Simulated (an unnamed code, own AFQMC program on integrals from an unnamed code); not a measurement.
**SiNH₂ (doublet): quantum Monte Carlo beside coupled cluster as a fragment species, def2-TZVP**

How near does AFQMC come to the top of the ladder for SiNH₂ (doublet)?

Program: unnamed code, Gaussian basis, and an in-house AFQMC program on its integrals; all values are calculated. Level of theory: def2-TZVP, frozen cores. These are calculated values, not measurements.

The runs, in order: PBE (unrestricted); r2SCAN (unrestricted); PBE0 (unrestricted); B3LYP (unrestricted); wB97M-V (unrestricted); B2PLYP (unrestricted); CCSD(T) on UHF; CCSDT(Q) on UHF; CCSD(T) on UHF; CCSD(T) on UHF; Phaseless AFQMC, CISD trial on UHF; Phaseless AFQMC, single-determinant trial on UHF; Free-projection AFQMC, CISD trial on UHF.

## 1. What is computed

The geometry is a PBE0/def2-SVP stationary point (not a proven minimum).

4 atoms, charge 0, spin multiplicity 2.

Atoms are counted from 1 here; the program's logs count them from 0.

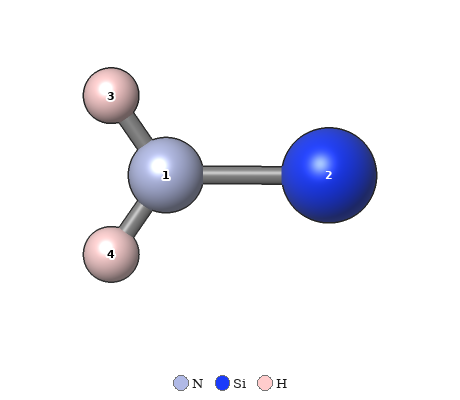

The structure; nitrogen light blue, silicon blue, hydrogen pink; atoms are numbered from 1 in the order of the file.

## 2. PBE (unrestricted)

Input file in.yaml:

```yaml
crystal:
  periodic: [false, false, false]
  atoms:
    - {symbol: N, position_ang: [-1.114763, 0.264518, -0.300196]}
    - {symbol: Si, position_ang: [-0.071066, -1.087908, -0.477145]}
    - {symbol: H, position_ang: [-1.960915, 0.415675, -0.845409]}
    - {symbol: H, position_ang: [-0.970255, 1.022315, 0.363750]}
basis:
  gaussian: {orbitals: def2-TZVP}
magnetization: {spin_polarized: true, initial_magnetization: 1}
hamiltonian: {xc: {name: PBE}}
output: {orbitals: {seedname: orbitals}}
```

Launch:

```bash
> dft run in.yaml --threads 1 --pin off --events-out ev --progress --plain --max-ram 8192MiB --backend cpu
```

The log of the run:

```text
Functional definition: PBE
  name "PBE"
  cite "Perdew, Burke & Ernzerhof, Phys. Rev. Lett. 77, 3865 (1996) doi:10.1103/PhysRevLett.77.3865"
  parent pbe
  parameter kappa = 0.804
  parameter beta = 0.06672455060314922
  exchange = pbe_x(kappa = kappa, mu = beta*pi^2/3)
  correlation = pbe_c(beta = beta)
495 factors; their error is unknown
mean field evaluation 1: about -9383.9346 eV, gradient 5.1e1 eV
mean field evaluation 2: about -9326.0298 eV, gradient 9.9e1 eV
mean field evaluation 4: about -9393.7292 eV, gradient 6.4e0 eV
mean field evaluation 8: about -9393.9885 eV, gradient 1.6e-1 eV
mean field evaluation 16: about -9393.9886 eV, gradient 5.4e-5 eV
mean field -9393.98861079 eV, -345.2227139724 hartree, gradient 5.4e-5 eV, S^2 0.756976; 2 other end points of the search recorded, 0 dependent functions left out
reference -9393.98864071 eV, -345.2227150717 hartree; 12, 11 occupied and 68, 69 virtual orbitals, 495 factors
Total energy: -9393.98864071 eV, -345.2227150717 hartree
```

Run time: 2.4 s. Hardware: 1 thread of AMD EPYC 7R13 (Zen 3), shared host; peak memory 1.7 GiB.

From the report: ⟨S²⟩ of the determinant 0.757 (pure doublet: 0.75).

## 3. r2SCAN (unrestricted)

in.yaml: that of step 2 with these lines changed.

```diff
@@ -10,3 +10,2 @@
 magnetization: {spin_polarized: true, initial_magnetization: 1}
-hamiltonian: {xc: {name: PBE}}
-output: {orbitals: {seedname: orbitals}}
+hamiltonian: {xc: {name: r2SCAN}}
```

Launched as before.

The log of the run:

```text
Functional definition: r2SCAN
  name "r2SCAN"
  cite "Furness, Kaplan, Ning, Perdew & Sun, J. Phys. Chem. Lett. 11, 8208 (2020) doi:10.1021/acs.jpclett.0c02405"
  cite "Furness, Kaplan, Ning, Perdew & Sun, J. Phys. Chem. Lett. 11, 9248 (2020) doi:10.1021/acs.jpclett.0c03077"
  parent r2scan
  parameter k0 = 0.174
  parameter k1 = 0.065
  parameter a1 = 4.9479
  exchange = r2scan_x(k0 = k0, k1 = k1, a1 = a1)
  correlation = r2scan_c
495 factors; their error is unknown
mean field evaluation 1: about -9389.7721 eV, gradient 4.7e1 eV
mean field evaluation 2: about -9346.2933 eV, gradient 8.8e1 eV
mean field evaluation 4: about -9398.0734 eV, gradient 4.1e0 eV
mean field evaluation 8: about -9398.1732 eV, gradient 4.6e-2 eV
mean field evaluation 16: about -9398.1625 eV, gradient 6.0e-5 eV
mean field -9398.16246365 eV, -345.3761002359 hartree, gradient 5.9e-5 eV, S^2 0.762675; 1 other end points of the search recorded, 0 dependent functions left out
reference -9398.16247448 eV, -345.3761006337 hartree; 12, 11 occupied and 68, 69 virtual orbitals, 495 factors
Total energy: -9398.16247448 eV, -345.3761006337 hartree
```

It took 3 s on 1 thread of AMD EPYC 7R13 (Zen 3), shared host; peak memory 1.7 GiB.

From the report: ⟨S²⟩ of the determinant 0.763 (pure doublet: 0.75).

## 4. PBE0 (unrestricted)

in.yaml: that of step 3 with these lines changed.

```diff
@@ -10,2 +10,3 @@
 magnetization: {spin_polarized: true, initial_magnetization: 1}
-hamiltonian: {xc: {name: r2SCAN}}
+hamiltonian: {xc: {name: PBE0}}
+output: {orbitals: {seedname: orbitals}}
```

Launched as before.

The log of the run:

```text
Functional definition: PBE0
  name "PBE0"
  cite "Adamo & Barone, J. Chem. Phys. 110, 6158 (1999) doi:10.1063/1.478522"
  cite "Perdew, Burke & Ernzerhof, Phys. Rev. Lett. 77, 3865 (1996) doi:10.1103/PhysRevLett.77.3865"
  parent pbe
  parameter a = 0.25
  parameter kappa = 0.804
  parameter beta = 0.06672455060314922
  exchange = (1 - a)*pbe_x(kappa = kappa, mu = beta*pi^2/3) + a*exact_x
  correlation = pbe_c(beta = beta)
511 factors; their error is unknown
mean field evaluation 1: about -9387.9890 eV, gradient 4.2e1 eV
mean field evaluation 2: about -9365.0877 eV, gradient 7.3e1 eV
mean field evaluation 4: about -9394.6595 eV, gradient 2.3e0 eV
mean field evaluation 8: about -9394.7198 eV, gradient 3.5e-2 eV
mean field evaluation 16: about -9394.7198 eV, gradient 8.5e-5 eV
mean field -9394.71984725 eV, -345.2495864165 hartree, gradient 4.9e-5 eV, S^2 0.759601; 2 other end points of the search recorded, 0 dependent functions left out
reference -9394.71987015 eV, -345.2495872581 hartree; 12, 11 occupied and 68, 69 virtual orbitals, 511 factors
Total energy: -9394.71987015 eV, -345.2495872581 hartree
```

Wall time 1.7 s (1 thread of AMD EPYC 7R13 (Zen 3), shared host); peak memory 1.7 GiB.

From the report: ⟨S²⟩ of the determinant 0.760 (pure doublet: 0.75).

## 5. B3LYP (unrestricted)

in.yaml: that of step 4 with these lines changed.

```diff
@@ -10,3 +10,2 @@
 magnetization: {spin_polarized: true, initial_magnetization: 1}
-hamiltonian: {xc: {name: PBE0}}
-output: {orbitals: {seedname: orbitals}}
+hamiltonian: {xc: {name: B3LYP}}
```

The command is unchanged.

The log of the run, shortened:

```text
Functional definition: B3LYP
  name "B3LYP"
  cite "Stephens, Devlin, Chabalowski & Frisch, J. Phys. Chem. 98, 11623 (1994) doi:10.1021/j100096a001"
  cite "Becke, Phys. Rev. A 38, 3098 (1988) doi:10.1103/PhysRevA.38.3098"
  cite "Lee, Yang & Parr, Phys. Rev. B 37, 785 (1988) doi:10.1103/PhysRevB.37.785"
  cite "Vosko, Wilk & Nusair, Can. J. Phys. 58, 1200 (1980) doi:10.1139/p80-159"
[...]
504 factors; their error is unknown
[...]
mean field -9400.45090533 eV, -345.4601989163 hartree, gradient 4.4e-5 eV, S^2 0.756283; 2 other end points of the search recorded, 0 dependent functions left out
reference -9400.45108739 eV, -345.4602056071 hartree; 12, 11 occupied and 68, 69 virtual orbitals, 504 factors
Total energy: -9400.45108739 eV, -345.4602056071 hartree
```

Wall time 1.6 s (1 thread of AMD EPYC 7R13 (Zen 3), shared host); peak memory 1.7 GiB.

From the report: ⟨S²⟩ of the determinant 0.756 (pure doublet: 0.75).

## 6. wB97M-V (unrestricted)

in.yaml: that of step 5 with these lines changed.

```diff
@@ -10,2 +10,3 @@
 magnetization: {spin_polarized: true, initial_magnetization: 1}
-hamiltonian: {xc: {name: B3LYP}}
+hamiltonian: {xc: {name: wB97M-V}}
+output: {orbitals: {seedname: orbitals}}
```

The command is unchanged.

The log of the run, shortened:

```text
Functional definition: wB97M-V
  name "wB97M-V"
  cite "Mardirossian & Head-Gordon, J. Chem. Phys. 144, 214110 (2016) doi:10.1063/1.4952647"
  cite "Becke, J. Chem. Phys. 107, 8554 (1997) doi:10.1063/1.475007"
  cite "Vydrov & Van Voorhis, J. Chem. Phys. 133, 244103 (2010) doi:10.1063/1.3521275"
  # Of w^i u^j: cxij and so on, Table III.
[...]
  gx(w, u) = 1 - cx + cx01*u + cx10*w
  gss(w, u) = css00 + css04*u^4 + css10*w + css20*w^2 + css43*w^4*u^3
  gos(w, u) = cos00 + cos10*w + (cos20 + cos21*u)*w^2 + (cos60 + cos61*u)*w^6
[...]
      + integral(e_c_pw_mod_opposite_spin*gos(b97_w_opposite, b97_u_opposite)) + vv10(b, c)
495 factors; their error is unknown
124 factors; integrals over basis functions are off by at most 5.4e-5 eV
[...]
mean field -9398.65986187 eV, -345.3943792834 hartree, gradient 3.9e-5 eV, S^2 0.752608; 2 other end points of the search recorded, 0 dependent functions left out
reference -9398.65989414 eV, -345.3943804690 hartree; 12, 11 occupied and 68, 69 virtual orbitals, 495 factors
Total energy: -9398.65989414 eV, -345.3943804690 hartree
```

Wall time 6.5 s (1 thread of AMD EPYC 7R13 (Zen 3), shared host); peak memory 1.7 GiB.

From the report: ⟨S²⟩ of the determinant 0.753 (pure doublet: 0.75).

## 7. B2PLYP (unrestricted)

in.yaml: that of step 6 with these lines changed.

```diff
@@ -10,3 +10,3 @@
 magnetization: {spin_polarized: true, initial_magnetization: 1}
-hamiltonian: {xc: {name: wB97M-V}}
-output: {orbitals: {seedname: orbitals}}
+hamiltonian: {xc: {name: B2PLYP}}
+correlation: {electrons: outside_noble_gas}
```

Same command.

The log of the run, shortened:

```text
Functional definition: B2PLYP
  name "B2PLYP"
  cite "Grimme, J. Chem. Phys. 124, 034108 (2006) doi:10.1063/1.2148954"
  cite "Becke, Phys. Rev. A 38, 3098 (1988) doi:10.1103/PhysRevA.38.3098"
  cite "Lee, Yang & Parr, Phys. Rev. B 37, 785 (1988) doi:10.1103/PhysRevB.37.785"
[...]
516 factors; integrals over basis functions are off by at most 1.3e-3 eV
[...]
mean field -9392.70085454 eV, -345.1753898032 hartree, gradient 9.4e-6 eV, S^2 0.762082; 2 other end points of the search recorded, 0 dependent functions left out
6 core orbitals not correlated: weight in the atoms' cores, before any rotation towards them, 1.000 or more for the frozen orbitals, at most 0.000 for the correlated occupied ones
reference -9392.70097100 eV, -345.1753940828 hartree; 6, 5 occupied and 68, 69 virtual orbitals, 516 factors
second order -9.70851341 eV of doubles, -0.00000000 eV of singles
Total energy: -9395.32226962 eV, -345.2717250304 hartree
```

Wall time 3.4 s (1 thread of AMD EPYC 7R13 (Zen 3), shared host); peak memory 1.7 GiB.

From the report: ⟨S²⟩ of the determinant 0.762 (pure doublet: 0.75).

## 8. CCSD(T) on UHF

in.yaml: that of step 7 with these lines changed.

```diff
@@ -10,3 +10,2 @@
 magnetization: {spin_polarized: true, initial_magnetization: 1}
-hamiltonian: {xc: {name: B2PLYP}}
-correlation: {electrons: outside_noble_gas}
+correlation: {method: ccsd_t, electrons: outside_noble_gas, hamiltonian_folder: ham}
```

Launch:

```bash
> dft run in.yaml --threads 1 --pin off --events-out ev --progress --plain --max-ram 24576MiB --backend cuda --devices 0, --max-vram 18GiB
```

The log of the run, shortened:

```text
Functional definition: HF
  name "HF"
  cite "Fock, Z. Phys. 61, 126 (1930) doi:10.1007/BF01340294"
  parent pbe
[...]
516 factors; integrals over basis functions are off by at most 1.3e-3 eV
[...]
mean field -9375.69629901 eV, -344.5504839135 hartree, gradient 1.8e-6 eV, S^2 0.779657; 7 other end points of the search recorded, 0 dependent functions left out
determinant -9375.69629901 eV, -344.5504839135 hartree, with singles and doubles -9384.25351770 eV, -344.8649559001 hartree
determinant -9374.80797073 eV, -344.5178384512 hartree, with singles and doubles -9383.32469895 eV, -344.8308224406 hartree
6 core orbitals not correlated: weight in the atoms' cores, before any rotation towards them, 1.000 or more for the frozen orbitals, at most 0.000 for the correlated occupied ones
reference -9375.69629901 eV, -344.5504839135 hartree; 6, 5 occupied and 68, 69 virtual orbitals, 516 factors
second order -7.84977817 eV of doubles, -0.00000000 eV of singles
cycle   1  -8.47695816 eV  change   -4.4e-1 eV  update   2.0e-2
[...]
cycle  10  -8.49328279 eV  change    1.8e-7 eV  update   3.4e-6
perturbative correction -0.34470855 eV, -0.0126678055 hartree
Total energy: -9384.53429035 eV, -344.8752741045 hartree
```

Wall time 23 s (1 × NVIDIA H100 80GB HBM3 with 1 thread of AMD EPYC 7R13 (Zen 3), shared host); peak host memory 1.7 GiB.

From the report: ⟨S²⟩ of the determinant 0.780 (pure doublet: 0.75); correlation -8.8380 eV; T1 0.019; largest double amplitude 0.08.

This run also writes the integrals to the folder ham.

## 9. CCSDT(Q) on UHF

in.yaml: that of step 8 with these lines changed.

```diff
@@ -10,2 +10,2 @@
 magnetization: {spin_polarized: true, initial_magnetization: 1}
-correlation: {method: ccsd_t, electrons: outside_noble_gas, hamiltonian_folder: ham}
+correlation: {method: ccsdt_q, electrons: outside_noble_gas}
```

Same command.

The log of the run, shortened:

```text
Functional definition: HF
  name "HF"
  cite "Fock, Z. Phys. 61, 126 (1930) doi:10.1007/BF01340294"
  parent pbe
[...]
1027 factors; integrals over basis functions are off by at most 1.8e-7 eV
[...]
mean field -9375.69631674 eV, -344.5504845650 hartree, gradient 3.4e-6 eV, S^2 0.779657; 7 other end points of the search recorded, 0 dependent functions left out
determinant -9375.69631674 eV, -344.5504845650 hartree, with singles and doubles -9384.25355440 eV, -344.8649572487 hartree
determinant -9374.80798925 eV, -344.5178391319 hartree, with singles and doubles -9383.32473464 eV, -344.8308237521 hartree
6 core orbitals not correlated: weight in the atoms' cores, before any rotation towards them, 1.000 or more for the frozen orbitals, at most 0.000 for the correlated occupied ones
reference -9375.69631674 eV, -344.5504845650 hartree; 6, 5 occupied and 68, 69 virtual orbitals, 1027 factors
second order -7.84980387 eV of doubles, -0.00000000 eV of singles
cycle   1  -8.15527538 eV  change   -3.1e-1 eV  update   9.1e-2
[...]
cycle  17  -8.85973693 eV  change    2.8e-7 eV  update   7.0e-7
perturbative correction -0.02089253 eV, -0.0007677862 hartree
Total energy: -9384.57694620 eV, -344.8768416780 hartree
```

Wall time 35 s (1 × NVIDIA H100 80GB HBM3 with 1 thread of AMD EPYC 7R13 (Zen 3), shared host); peak host memory 1.7 GiB.

From the report: ⟨S²⟩ of the determinant 0.780 (pure doublet: 0.75); correlation -8.8806 eV; T1 0.021; largest double amplitude 0.09.

(Part 1 of 2 ends here.)
